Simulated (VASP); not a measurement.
# Vibrational modes of InSe

InSe (space group P6₃/mmc, No. 194); a = 4.010 Å and c = 16.985 Å. The arrows show how the atoms move in two of the vibrations at the zone centre; half a period later all arrows turn round. Modes computed with PBEsol in VASP, at the computed lattice constants.

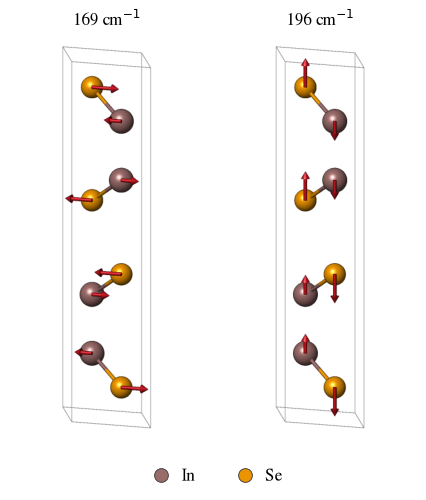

- The mode at 169 cm⁻¹ is twofold, so the motion can also point elsewhere; in it Se has 62 % of the kinetic energy.
- The mode at 196 cm⁻¹: Se has 60 % of the kinetic energy.

The run says nothing on whether this crystal structure is the stable one. Its layers are held together partly by dispersion forces, which PBEsol leaves out, so spacings and soft modes between them are uncertain.

Measured cost: 16 min on 8 MPI ranks of AMD EPYC 7571, shared host (VASP, finite displacements, PBEsol, InSe, 8 atoms, k-mesh 6×6×2, cutoff 450 eV).
